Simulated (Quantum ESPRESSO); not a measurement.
# Band structure of Li₄Pb₃

A slab with the composition Li₄Pb₃, 10.0 Å thick, a = 3.542 Å in the plane. These bands were calculated in Quantum ESPRESSO with the PBEsol functional and spin–orbit coupling (a plane-wave cutoff of 1007 eV and 10 × 10 × 1 k-points). Zero is the Fermi level.

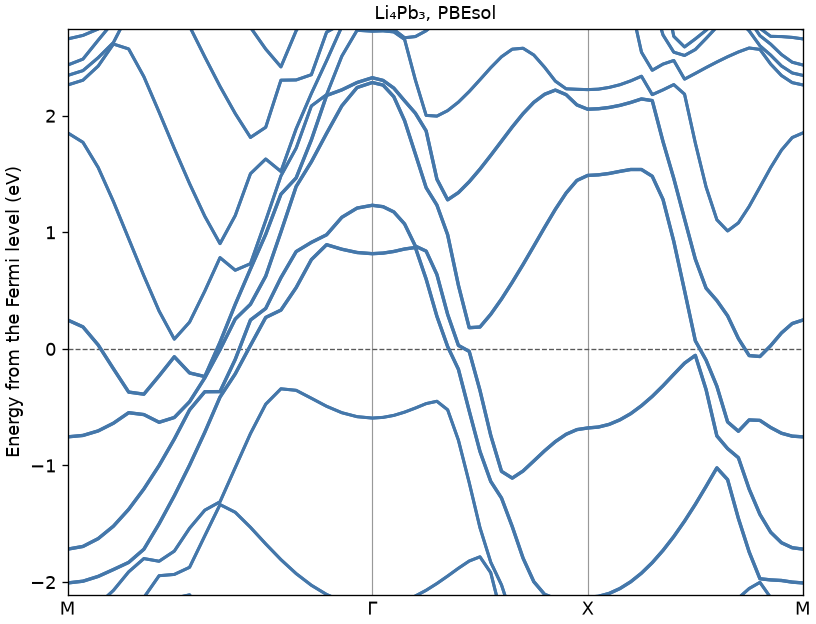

Four bands cross the Fermi level on these lines, each for both spins, so there is no gap. The lowest of them runs from −2.14 eV between X and Γ (about 10 % of the way from X) to 0.89 eV between Γ and M (about 15 % of the way from Γ). Another, higher up, runs from −1.72 eV at M to 1.23 eV at Γ.

Measured cost of this study's runs, whether or not they are used above (Quantum ESPRESSO's pw.x, PBEsol, spin-orbit, Li4Pb3, 7 atoms, cutoff 1006.8 eV), all on 4 MPI ranks of Intel Xeon Platinum 8488C (Sapphire Rapids), shared host:

| run | k-mesh | wall time |
| --- | --- | --- |
| SCF | 10×10×1 | 7.6 min |
| bands at fixed density | – | 8.7 min |

Each time is that of one step. Some steps read the files of earlier runs, which need not all be listed here.

[This study's Quantum ESPRESSO runs used version 7.5.]
